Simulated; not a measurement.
# SiO2 (P3_221): O_i (8-fold void), q = −2, part 2 of 2

Wanted: the geometry of O_i (8-fold void) at charge −2 in SiO2 (P3_221), and the states that it brings. We take a cell of 72 host atoms with 1 O put in.

Plane-wave PAW DFT, PBEsol; relaxation and single points of a defect supercell at fixed charge in a uniform background.

So far: Starting point; Relaxation, PBEsol.

### Step 2. Relaxation, PBEsol (continued)

Level of this step: plane-wave PAW DFT, PBEsol; relaxation of all atoms of a defect supercell at fixed charge in a uniform background.

Step by step (22 of 24):

```tsv
step	energy less that of the first step (eV)	largest force component (eV/Å)
1	0.0000	4.2269
2	-2.4780	2.9469
3	-4.6451	1.3728
4	-5.1813	0.5649
5	-5.2600	0.6054
6	-5.3645	0.4692
8	-5.4516	0.3666
9	-5.4888	0.4382
10	-5.5853	0.3167
11	-5.6525	0.5329
12	-5.6907	0.7084
13	-5.6627	1.1262
14	-5.7366	0.4318
15	-5.7680	0.2822
16	-5.8147	0.1830
17	-5.8857	0.3838
19	-6.0238	0.5892
20	-6.0538	0.1663
21	-6.0563	0.1391
22	-6.0599	0.0509
23	-6.0603	0.0272
24	-6.0604	0.0043
```

Relaxation step 13 was tried and not accepted.

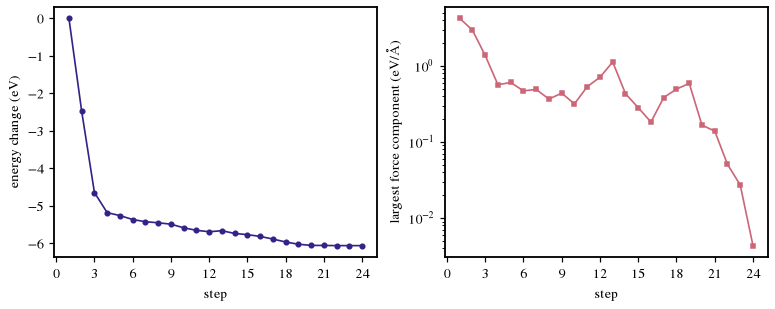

Energy and largest force along the relaxation.

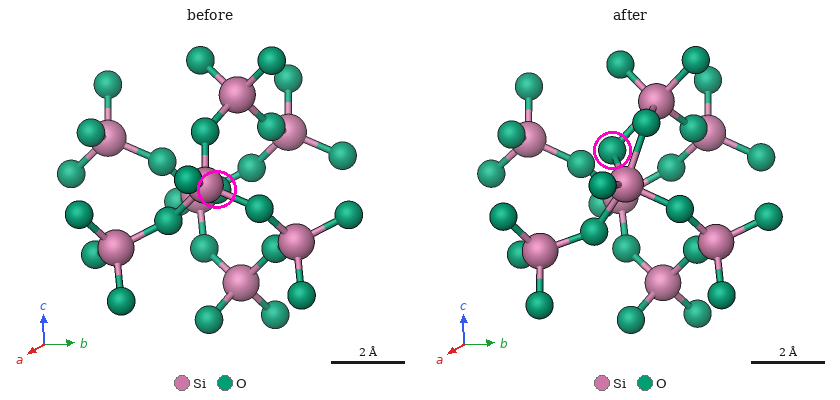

Before and after: the atoms that start within 5 Å of the centre. O73, which moves most, is ringed if it is among them.

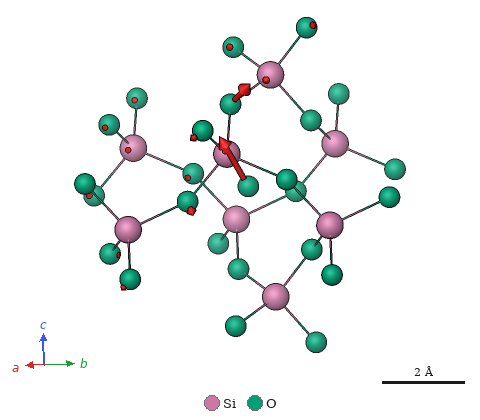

Displacements in the relaxation from the typed sites near the centre, scaled, the mean shift taken out; the longest in the cell stands for 1.66 Å.

The atoms that moved most (Å, from the sites as typed, ahead of the random displacement, the mean shift of all atoms taken out):

```tsv
atom	dx	dy	dz	length
O73	0.830	-0.354	1.387	1.655
O15	0.349	0.813	0.529	1.031
O7	0.128	0.184	-0.234	0.324
O17	0.050	-0.199	-0.148	0.253
O36	-0.176	0.150	0.069	0.242
Si10	0.189	0.041	-0.069	0.205
O13	-0.193	0.013	0.033	0.196
O34	-0.139	-0.076	0.094	0.184
```

The largest force component ends at 0.0043 eV/Å, within the tolerance of 0.02 eV/Å. The energy fell by 6.06 eV, counted from the randomly displaced start.

Neighbours of O73 at the end:

```tsv
atom	distance (Å)
Si11	1.708
Si10	1.828
O15	2.006
O7	2.438
O54	2.524
O53	2.564
O59	2.798
O5	2.865
```

Among the atoms that came to bonding distance: Si10–O73 1.83 Å (from 2.79); Si11–O73 1.71 Å (from 2.48).

### Step 3. Levels and charges at this geometry

The relaxed structure is kept and the sampling changed to a 2×2×2 shifted mesh. This run also reports how far each state near the gap is spread, and the spin density at the nuclei.

The sampling is now a 2×2×2 shifted mesh.

qm2_M2.point/input.yaml

```yaml
crystal:
  checkpoint: "../qm2_M2.relax.run"
  host: checkpoint
total_charge: -2
basis:
  ecutwfc: 420
  xc_grid: 2
hamiltonian:
  xc: pbesol
kpoints:
  mp_grid: { grid: [2, 2, 2], shift: [0.5, 0.5, 0.5] }
magnetization:
  spin_polarized: true
  initial_magnetization: 2
  spin_locking: { lock_magnetization: hard }
scf:
  occupations: { method: fermi_dirac, width: 0.01 }
  max_iter: 80
output:
  forces: true
  eigenvalues: true
  charged_corrections:
    epsilon: [2.49, 2.49, 2.52]
    static_epsilon: [4.62, 4.62, 4.85]
    defect_position: [1.0, 0.173757, 0.416667]
  eigenstates: { localisation: true }
  populations: true
  efg: {}
checkpoint:
  read: "../qm2_M2.relax.run"
  write: "../qm2_M2.point.run"
  compress: false
  write_wavefunctions: false
  write_every: 100000
```

On the command line:

```
> dft run input.yaml --threads 8 --pin off --max-ram 22609MiB --backend cpu --events-out ev --progress --plain --runs-dir out
```

Numbers of over 12 decimals in the logs are rounded to 6 here.

Log:

```text
[...]
crystal.checkpoint: the structure is that of <dir>, a `relax` run, at its step 24: its result, under pbesol at a charge of -2 e; 73 atoms read, 0 with a starting moment; crystal.structure_sha256 for this input is
[...]
Crystal: 73 atoms, lattice volume = 922.944 Å³
Basis set: ecut = 420 eV, 18049 PW (Γ), exchange–correlation on 144×144×150 points (8 copies of the dense FFT grid, shifted against one another)
Bands: 270, of which v1, the nominal top of the filled ones, is band 196 counted from 1 (195 counted from 0)
Symmetry: 1 space group operations
[...]
k-points: 4 of 8 (time reversal used)
[...]
Stability of the state it starts from, as read at its close in the collinear treatment: not read negative (Ritz values of 1 − χ₀K, real part plus size of imaginary part, from 0.99 to 1.1, by its mixing steps under no symmetry); [...]
Starting moments: Σ|m| = 2 μB on 73 of 73 sites; this step starts from the density that it was given
[...]
iter 1 solved again at ethr=5.08e-7 eV; its pass at ethr=3.10e-3 eV (dr2=1.99e-3 eV) is discarded
[...]
SCF iter   7: F=-42461.624320 eV  HF=-42461.624320 eV  |F-HF|=5.60e-10  |Δ(HF+E_count)|=   1.24e-7  Δρ=1.03e-6 (↑1.03e-6 ↓9.84e-7)  dr2=2.84e-8  dr2_m=1.10e-9  M=2.000 μB ∫|m|=2.073 μB  ethr=2.55e-11  ⟨swp⟩=7.8  Hψ=7053  notcnv=0
SCF 1 converged in 7 iterations: F = -42461.624320 eV  dr2 = 2.84e-8
[...]
SCF converged after 7 iterations
[...]
Magnetization: 2.0000 μB (197.0000 up, 195.0000 down)
Absolute magnetization: 2.0741 μB (∫|ρ↑−ρ↓|, with the PAW one-centre terms)
[...]
Per-site moments (μB) at R_I (Å): [(0.00214051, 0.668096), (0.00205781, 0.667279), (0.00155352, 0.658165), [... 70 left out ...]
Free energy (F): -42461.624320 eV
[...]
Internal energy: -42461.624320 eV  (E = F + TS)
E sigma→0 (E₀):  -42461.624320 eV
Fermi energy:    6.811651 (↑ 9.104495, ↓ 3.912345) eV
[...]
--- Forces (eV/Å), atoms counted from 1 ---
  atom   1  Si     0.00955979     0.01528928     0.00585855
  atom   2  Si     0.00218264    -0.00221370    -0.00195718
  [... 1 atom left out ...]
  atom   4  O     -0.01489940     0.00435908     0.00117561
  atom   5  O      0.00477600     0.01230784     0.00399701
  [... 1 atom left out ...]
  atom   7  O     -0.00905106     0.00227176     0.00671348
  [... 3 atoms left out ...]
  atom  11  Si     0.00734750    -0.00439066    -0.00807943
  [... 27 atoms left out ...]
  atom  39  Si    -0.00832199     0.02335849    -0.00204563
  [... 3 atoms left out ...]
  atom  43  O      0.00031389    -0.01173081    -0.00521821
  [... 1 atom left out ...]
  atom  45  O      0.00082185    -0.02525851     0.00583696
  [... 7 atoms left out ...]
  atom  53  O      0.00021087     0.00080788     0.00581793
  [... 5 atoms left out ...]
  atom  59  O     -0.00434114    -0.01708064     0.00412846
  [... 13 atoms left out ...]
  atom  73  O     -0.00512409     0.00583484     0.00233289
  max |Σ_I F_I| component: 5.53e-5 eV/Å
--- PAW observables at the nuclei: V_zz in 10²¹ V/m², potentials from the cell's mean, atoms counted from 1 ---
  [... 6 lines on atoms farther from the defect left out ...]
  atom   4  O  V_zz =    +9.250969   η = 0.2360   by run symmetry: allowed
            electrostatic potential = -618.802013 V   contact ρ = 2140.396607 e/Å³   contact ρ_s (e/Å³): all electrons +0.407208, valence +0.400223
  atom   5  O  V_zz =    +9.396164   η = 0.3068   by run symmetry: allowed
[...]
atom   7  O  V_zz =    +8.657114   η = 0.4097   by run symmetry: allowed
[...]
atom  11  Si V_zz =    -1.177269   η = 0.9511   by run symmetry: allowed
[...]
atom  39  Si V_zz =    +1.078562   η = 0.5258   by run symmetry: allowed
[...]
atom  43  O  V_zz =    +9.366969   η = 0.2054   by run symmetry: allowed
[...]
atom  45  O  V_zz =    +9.370397   η = 0.1831   by run symmetry: allowed
[...]
atom  53  O  V_zz =    +9.778177   η = 0.3819   by run symmetry: allowed
[...]
atom  59  O  V_zz =    +9.540986   η = 0.0961   by run symmetry: allowed
[...]
atom  73  O  V_zz =   -10.394115   η = 0.9279   by run symmetry: allowed
[...]
F Makov-Payne    = n/a  (the rows are of the electrons' constant alone; dft place-levels tells what screens the charge)
[...]
--- Band table (eV; the first three rows and the last of 8) ---
[...]
[... further k-points left out ...]
--- Löwdin populations: 73 sites ---
  site symbol       q [e]    m [muB]
     0     Si      2.2713     0.0279
     1     Si      2.2722     0.0268
  [... 1 atom left out ...]
     3      O      6.7807     0.0043
     4      O      6.7823     0.0019
  [... 1 atom left out ...]
     6      O      6.7845     0.0110
  [... 3 atoms left out ...]
    10     Si      2.3261    -0.0052
  [... 27 atoms left out ...]
    38     Si      2.2713     0.0282
  [... 3 atoms left out ...]
    42      O      6.7831     0.0047
  [... 1 atom left out ...]
    44      O      6.7801     0.0056
  [... 7 atoms left out ...]
    52      O      6.7797     0.0030
  [... 5 atoms left out ...]
    58      O      6.7726     0.0136
  [... 13 atoms left out ...]
    72      O      6.5736     0.5262
  spilling = 0.013964 (of n_electrons = 392.000000)
```

Wall time 1.8 min (8 threads of Arm Neoverse V2, shared host); peak memory 8.1 GiB; 12 min of CPU time.

Under PBEsol at a 2×2×2 shifted mesh the largest force component on this structure is 0.03 eV/Å.

States next to the filling edge at the first k-point, on the run's own zero (eigenstates.tsv). The participation number counts the atoms that a state is spread over, of 73; bands count from 0.

```tsv
spin	band	energy (eV)	occupation	participation	largest share on	share
down	189	2.290	1.00	34.1	O34	0.06
down	190	2.381	1.00	18.9	O17	0.15
down	191	2.421	1.00	16.5	O7	0.16
down	192	2.666	1.00	7.9	O13	0.29
down	193	2.810	1.00	8.3	O7	0.23
down	194	3.018	1.00	3.5	O73	0.43
down	195	4.807	0.00	2.5	O73	0.47
down	196	8.882	0.00	66.1	O60	0.02
down	197	9.534	0.00	51.2	O8	0.03
down	198	9.627	0.00	50.3	O6	0.04
down	199	9.760	0.00	59.1	O60	0.03
up	191	2.390	1.00	15.7	O7	0.19
up	192	2.602	1.00	7.4	O13	0.32
up	193	2.656	1.00	6.8	O73	0.25
up	194	2.763	1.00	8.9	O73	0.19
up	195	3.303	1.00	2.9	O73	0.42
up	196	8.811	1.00	65.8	O60	0.03
up	197	9.469	0.00	50.9	O8	0.03
up	198	9.565	0.00	50.2	O6	0.04
up	199	9.696	0.00	59.3	O60	0.03
up	200	10.145	0.00	57.7	O18	0.03
up	201	10.284	0.00	60.8	O69	0.03
```

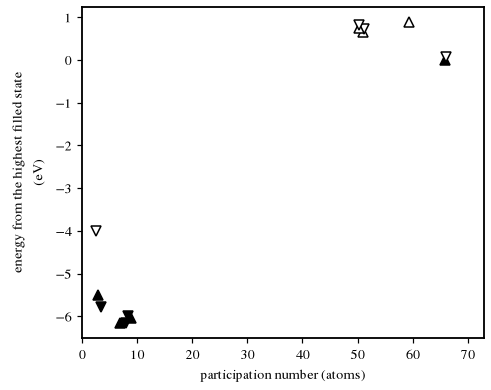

States next to the filling edge at the first k-point: energy against spread. Filled marks are occupied, open marks empty; triangles up and down are the spins.

Under PBEsol at the first k-point of a 2×2×2 shifted mesh, the highest filled state is spin up, spread over 66 of 73 atoms, and the lowest empty one, 4.00 eV below it, is spin down, spread over 3 of 73 atoms.

Löwdin populations of the atoms near the centre, and their excess over far atoms of the same element, which can also hold differences between inequivalent host sites (the log counts sites from 0):

```tsv
atom	distance from the centre (Å)	electrons	excess
O73	1.65	6.574	-0.207
O53	2.31	6.780	0.000
O4	2.31	6.781	0.001
Si11	2.39	2.326	0.051
O45	2.40	6.780	0.000
O59	2.41	6.773	-0.008
O7	2.42	6.784	0.004
Si39	2.51	2.271	-0.003
```

The largest moments in the atoms' spheres: O73 0.41, O15 0.38, O36 0.02, O59 0.01, O7 0.01, O13 0.01 μB.

Isotropic hyperfine couplings from the contact spin densities (Fermi contact term with core polarisation, no dipolar part), the largest:

```tsv
atom	isotope	distance from the centre (Å)	contact spin density (e/Å³)	A (MHz)
Si56	29Si	5.77	0.499	-32.9
O60	17O	5.40	0.688	-30.9
O62	17O	5.27	0.665	-29.9
O70	17O	6.92	0.647	-29.1
Si55	29Si	5.43	0.434	-28.6
Si19	29Si	5.09	0.421	-27.7
Si66	29Si	6.80	0.407	-26.8
O63	17O	5.20	0.585	-26.3
Si65	29Si	3.74	0.397	-26.1
O68	17O	5.67	0.577	-25.9
```

### Step 4. Outcome

* charge: −2
* total moment: 2.00 μB, locked in the input
* energy over the lowest state of this charge, uncorrected: 3.64 eV
* energy gained in the first finished relaxation of this state as set up: 6.06 eV, from the start as set up
* largest displacement from the places given at the start: 1.66 Å
* neighbours of O73: Si 1.71, Si 1.83, O 2.01, O 2.44, O 2.52, O 2.56 Å
* highest filled state at the first k-point: spin up, spread over 66 of 73 atoms
* lowest empty state at the first k-point: 4.00 eV below it, spin down, spread over 3 of 73 atoms
* largest contact hyperfine coupling: -33 MHz (29Si, Si56)

In words: At charge −2 the cell relaxes by 6.06 eV from its start (a figure that depends in part on that start) in its first finished relaxation; after the last one (PBEsol) atoms stand up to 1.66 Å from the places given at the start; at the first k-point the highest filled state is spread over 66 of 73 atoms and the lowest empty one lies 4.00 eV below it. Another run of this charge, with another spin or start, lies 3.64 eV lower under PBEsol at a 2×2×2 shifted mesh, so this is not the ground state. The energy fell by 6.060 eV from the randomly displaced start; against the sites as typed, O73 ends farthest off, by 1.66 Å, once the mean shift is taken out. O73 ends 1.65 Å from where it was put, so the defect's name tells the start alone. What this leaves open: PBEsol makes the gap too small and tends to spread out bound carriers.

[Logs are printed without paths, hosts, clocks, repeated set-up lines and the standing remarks that a program may print on its own settings, such as how far it seeks lower states.]

[Hosts, paths, dates, database ids (printed as entryN), source tags and the programs' standing remarks are cut or masked in the printed files.]

[A defect's name tells the site on which it was built; relaxed atoms can leave that site.]

[For some hosts the program warned that the k-mesh of the response run may be too coarse for force constants and the static dielectric constant; such warnings are not shown here.]
